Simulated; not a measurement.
## TaN (P-6m2): optical mode 2 A2'' against strain, fitted and tested on a withheld row

System: TaN (P-6m2), 1 N and 1 Ta in the cell. From the study “TaN (P-6m2) under uniaxial strain along c”.

Method: DFT PBEsol, scalar-relativistic, plane waves, PAW; PAW set soft_1. Settings shared by all rows: cutoff 420 eV. These are harmonic frequencies at zero temperature: anharmonic shifts, linewidths and thermal expansion are left out. Spin-orbit coupling is left out, which can matter for the heavy elements here. The PAW files were made for PBE; the program adapts parts of them to the functional of the run, but their partial waves stay those of PBE, an approximation that was not tested in this session. Only the zone centre was solved, so an instability at another wavevector cannot show here.

Optical modes are counted from below at rest and tracked from member to member by their patterns, and modes that stay within 0.3 cm⁻¹ of each other stand once; labels, where given, are those at rest; the edges not held and the atoms are relaxed in each cell; all runs use 18×18×16 k points and Methfessel-Paxton smearing of 0.2 eV.

Computed values, one withheld:

```csv
strain (%),optical mode 2 A2'' (cm⁻¹)
-4,610.2
-3,?
-2,584.2
-1,569.8
0,554.3
1,537.8
2,520.4
3,501.9
4,482.4
```

Q: Choose a law, fit it, and give the withheld optical mode 2 A2'' (strain = -3 %).

**Law.** A mode that keeps its pattern shifts smoothly with strain, linearly at first; a cubic holds the slope and its change. In symbols, ω = c0 + c1 x + c2 x² + c3 x³, x in %, with optical mode 2 A2'' in cm⁻¹.

**Fit.** Least squares on 8 rows gives c0 = 554.3, c1 = -15.958, c2 = -0.49998 and c3 = -9.9681e-4.

```csv
strain (%),computed,fit,computed − fit
-4,610.2,610.20,0.00
-2,584.2,584.22,-0.02
-1,569.8,569.76,0.04
0,554.3,554.30,0.00
1,537.8,537.84,-0.04
2,520.4,520.38,0.02
3,501.9,501.90,0.00
4,482.4,482.40,0.00
```

At zero strain the mode shifts by -16 cm⁻¹, or -2.88 %, for each percent of strain.

**Prediction.** At strain = -3 % the law predicts 597.70 cm⁻¹. The computed value is 597.7 cm⁻¹, within one unit of its last digit of the prediction. The row lies between fitted rows, so this is an interpolation. The miss is of the size of the rounding of the printed values.

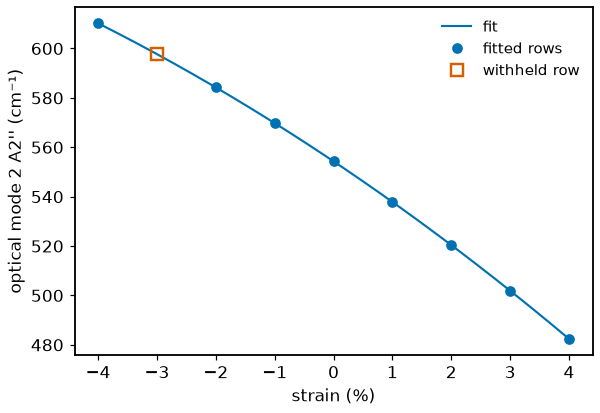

The rows, the fitted law and the withheld row.

Wall times in the study that this comes from, which may hold more runs than are used here (PBEsol, TaN, 2 atoms, cutoff 420 eV), all on 4 threads of Intel Xeon at 2.50GHz (Skylake/Cascade Lake), shared host:

| run | k-mesh | runs | wall time |
| --- | --- | --- | --- |
| cell relaxation | 18×18×14 | 1 | 24 s |
| cell relaxation | 18×18×16 | 9 | 21 s to 4.1 min each |
| DFPT phonons | 18×18×16 | 9 | 53 s to 3 min each |

[Logs are printed without paths, hosts, clocks, repeated set-up lines and the standing remarks that a program may print on its own settings, such as how far it seeks lower states.]

[Hosts, paths, dates, database ids (printed as entryN), source tags and the programs' standing remarks are cut or masked in the printed files.]
